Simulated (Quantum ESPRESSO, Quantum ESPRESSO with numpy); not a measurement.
## ZnSe (Stilleite): gap against imposed strain, fitted and tested on a withheld row

System: ZnSe (Stilleite), 1 Zn and 1 Se in the cell. From the study “ZnSe (Stilleite) under uniaxial strain along [110]”.

Method: DFT PBE, scalar-relativistic, plane waves, PseudoDojo norm-conserving pseudopotentials, table sr-pbe-0.4.1-standard (Quantum ESPRESSO 7.5). Settings shared by all rows: cutoff 86 Ry, 6×6×6 k-mesh. Under compression the gap changes by -29 meV for each per cent of compression (line through 5 points, worst residual 1 meV). Under tension the gap changes by -40 meV for each per cent of tension (line through 5 points, worst residual 0 meV). The strain splits the valence top: the next level lies 58 meV below it at -1 % and 8 meV below it at +1 %. Without spin–orbit coupling, spacings that are not well above its splitting, and the hole masses, are not those of the real crystal. Semilocal functionals usually give gaps that are too small, and light masses that are too light along with them. Spin–orbit coupling is left out, which can shift and split bands of the heavier elements.

Strain along [110] imposed, the two axes across it free; first free axis [1-10], second [001].

Computed values, one withheld:

| imposed strain | gap (eV) |
| --- | --- |
| -0.02 | 1.1009 |
| -0.015 | ? |
| -0.01 | 1.1327 |
| -0.005 | 1.1461 |
| 0 | 1.1594 |
| 0.005 | 1.1388 |
| 0.01 | 1.1183 |
| 0.015 | 1.0983 |
| 0.02 | 1.0788 |

**Question.** What gap should the row at imposed strain = -0.015 hold? Fit a suitable law to the other rows.

**Law.** Strain of this kind splits degenerate edges, and another branch bounds the gap on each side of zero, so two straight lines meet in a kink at x = 0, where x is the imposed strain. In symbols, E_g = c0 + c1 min(x, 0) + c2 max(x, 0), with gap in eV.

**Fit.** Least squares on 8 rows gives c0 = 1.1599, c1 = 2.89714 and c2 = -4.09.

| imposed strain | computed | fit | computed − fit |
| --- | --- | --- | --- |
| -0.02 | 1.1009 | 1.10196 | -0.00106 |
| -0.01 | 1.1327 | 1.13093 | 0.00177 |
| -0.005 | 1.1461 | 1.14541 | 0.00069 |
| 0 | 1.1594 | 1.15990 | -0.00050 |
| 0.005 | 1.1388 | 1.13945 | -0.00065 |
| 0.01 | 1.1183 | 1.11900 | -0.00070 |
| 0.015 | 1.0983 | 1.09855 | -0.00025 |
| 0.02 | 1.0788 | 1.07810 | 0.00070 |

The gap moves by -29 meV for each per cent of compression and by -40.9 meV for each per cent of tension.

**Prediction.** At imposed strain = -0.015 the law predicts 1.11644 eV. The computed value is 1.1176 eV, 0.00116 above the prediction (0.1 % of it). The row lies between fitted rows, so this is an interpolation. The miss is 1.3 times the rms residual of the fit, 0.00090.

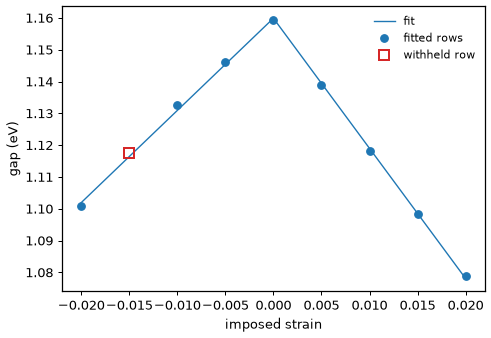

The rows, the fitted law and the withheld row.

Wall times in the study that this comes from, which may hold more runs than are used here (Quantum ESPRESSO's pw.x, PBE, ZnSe, 2 atoms, cutoff 86 Ry), all on 4 MPI ranks of Arm Neoverse V2, shared host:

| run | k-mesh | dense mesh | runs | wall time |
| --- | --- | --- | --- | --- |
| SCF | 6×6×6 | – | 3 | 5.4 to 7 s each |
| cell relaxation | 6×6×6 | – | 1 | 31 s |
| states at fixed density | 14×14×14 | 14×14×14 | 1 | 20 s |
| bands at fixed density | – | – | 18 | 10 to 22 s each |
| relaxation of atoms | 6×6×6 | – | 17 | 54 to 64 s each |
| states at fixed density | 8×8×8 | 8×8×8 | 8 | 19 s each |

Each time is that of one step. Some steps read the files of earlier runs, which need not all be listed here.

[Hosts, paths, dates, database ids (printed as entryN), source tags and the programs' standing remarks are cut or masked in the printed files.]
